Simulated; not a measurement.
# Si₂NH₇OF₄: single-point calculation

- system: Si₂NH₇OF₄
- method: RKS PBE0-D4/def2-TZVPP

The geometry is a transition state. The reaction was set up to form Si1–N8, H7–F10 and O2–H9 and to break Si1–O2, H7–N8 and H9–F10 (atoms counted from 1 in the order of the input); sticks are drawn by distance alone. The geometry comes from this level: PBE0-D4/def2-TZVP.

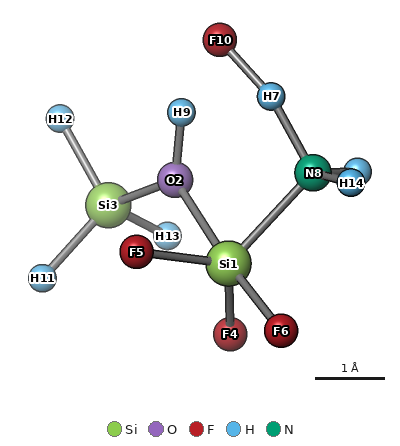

The input geometry (ball-and-stick view, seen at a tilt; atoms are numbered from 1 in the order of the input). Bond lengths as drawn: F–H 1.16 Å, F–Si 1.59 to 1.62 Å, H–N 1.01 to 1.27 Å, H–O 1.04 Å, H–Si 1.48 Å, N–Si 1.81 Å and O–Si 1.68 to 1.93 Å.

Results in brief:

- outcome: converged
- total energy: −30268.4038 eV
- mean-field energy: −30268.0875 eV
- dispersion energy: −0.3163 eV
- SCF solution under orbital rotations: stable
- HOMO: −9.63 eV
- LUMO: −0.37 eV
- hardware: 4 CPU threads and a GPU, shared host
- wall time: 8.5 s (CPU time 3.8 s; the host was busy)
- peak memory: 0.87 GiB

Input:
```yaml
crystal:
  periodic: [false, false, false]
  atoms:
    - {symbol: Si, position_ang: [-0.693766, 0.728142, 0.824501]}
    - {symbol: O, position_ang: [0.284773, -0.054150, -0.646077]}
    - {symbol: Si, position_ang: [-0.059337, 0.034508, -2.289267]}
    - {symbol: F, position_ang: [-1.963787, 0.517843, -0.122155]}
    - {symbol: F, position_ang: [0.209670, 2.018216, 0.636103]}
    - {symbol: F, position_ang: [-1.531221, 1.265535, 2.099920]}
    - {symbol: H, position_ang: [1.225944, -0.796011, 1.328250]}
    - {symbol: N, position_ang: [0.048253, -0.629559, 1.759087]}
    - {symbol: H, position_ang: [1.210421, -0.392672, -0.306479]}
    - {symbol: F, position_ang: [2.130722, -0.874750, 0.611608]}
    - {symbol: H, position_ang: [-0.509925, 1.405451, -2.607540]}
    - {symbol: H, position_ang: [1.207459, -0.291642, -2.983250]}
    - {symbol: H, position_ang: [-1.105013, -0.958219, -2.620339]}
    - {symbol: H, position_ang: [-0.037655, -0.461534, 2.755607]}
    - {symbol: H, position_ang: [-0.416637, -1.511358, 1.559931]}
basis:
  gaussian: {orbitals: def2-TZVPP}
hamiltonian: {xc: pbe0, dispersion: d4}
output: {orbitals: {seedname: orbitals}}
```

Run as:
```bash
dft run in.yaml --threads 4 --pin off --events-out ev --progress --plain --max-ram 66560MiB --backend cuda --devices 0, --max-vram 37GiB
```

Output:
```
Functional definition: PBE0
  name "PBE0"
  cite "Adamo & Barone, J. Chem. Phys. 110, 6158 (1999) doi:10.1063/1.478522"
  cite "Perdew, Burke & Ernzerhof, Phys. Rev. Lett. 77, 3865 (1996) doi:10.1103/PhysRevLett.77.3865"
  parent pbe
  parameter a = 0.25
  parameter kappa = 0.804
  parameter beta = 0.06672455060314922
  exchange = (1 - a)*pbe_x(kappa = kappa, mu = beta*pi^2/3) + a*exact_x
  correlation = pbe_c(beta = beta)
1925 factors; their error is unknown
mean field evaluation 1: about -30257.8124 eV, gradient 8.4e1 eV
mean field evaluation 2: about -30250.5676 eV, gradient 1.1e2 eV
mean field evaluation 4: about -30267.9760 eV, gradient 4.4e0 eV
mean field evaluation 8: about -30268.0095 eV, gradient 6.2e-2 eV
mean field evaluation 16: about -30268.0875 eV, gradient 1.2e-4 eV
mean field -30268.08747866 eV, -1112.3316983944 hartree, gradient 4.2e-5 eV, S^2 0.000000; 0 other end points of the search recorded, 0 dependent functions left out
reference -30268.08751318 eV, -1112.3316996626 hartree; 43, 43 occupied and 325, 325 virtual orbitals, 1925 factors
Total energy: -30268.40384602 eV, -1112.3433246801 hartree
```

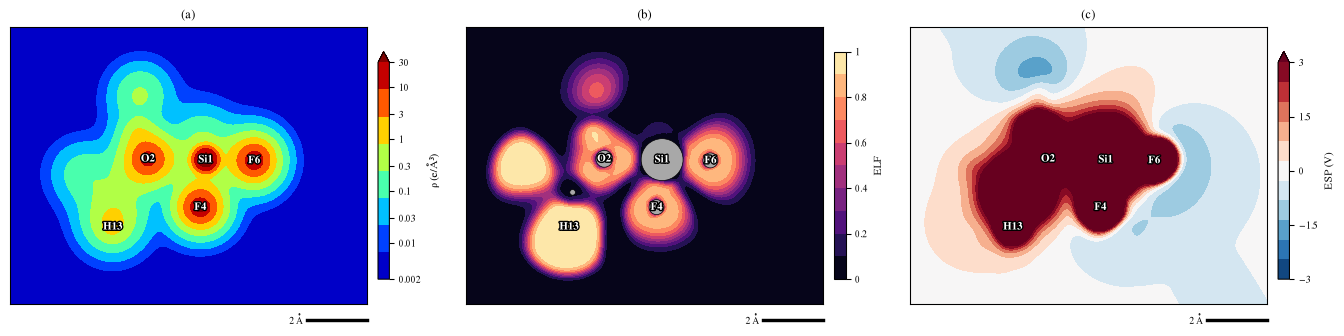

(a) total electron density; (b) electron localisation function; (c) molecular electrostatic potential on the plane of atoms O2, Si1 and F4. Grey discs, where drawn, cover atomic cores. The section cuts through Si, O, F and H sites. Si–F (1.60 Å): ρ is about 1.2 e/Å³ halfway; the ELF peaks at about 0.85 between the atoms, which marks a polar covalent bond. Si–O (1.93 Å): ρ is about 0.63 e/Å³ halfway; the ELF peaks at about 0.90 between the atoms, which marks a polar covalent bond.

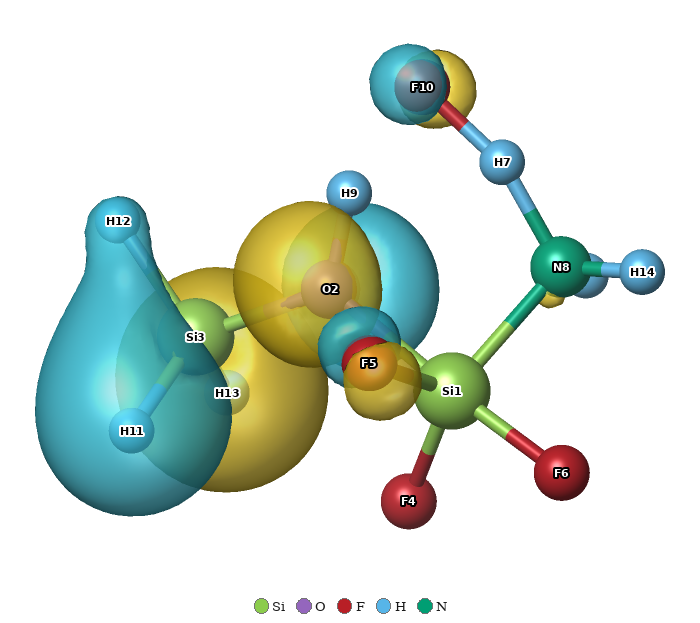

One frontier orbital at ±0.1 Å⁻³ᐟ² (yellow and cyan are the two phases), seen at a tilt. The HOMO, at −9.63 eV. It lies mainly on O2 (25 %), Si3 (25 %), H13 (20 %) and H11 (15 %).

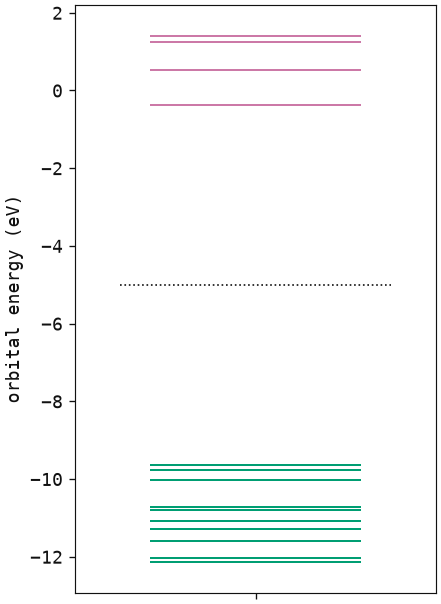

Orbital energies near the frontier; the dotted line parts filled from empty levels, and levels within 0.02 eV of each other stand side by side. Highest filled −9.63 eV, lowest empty −0.37 eV, 9.26 eV apart.

Hardware: one NVIDIA H100 GPU, with 4 threads of AMD EPYC 7R13. The machine and GPU were shared with other jobs. The program was a development build.
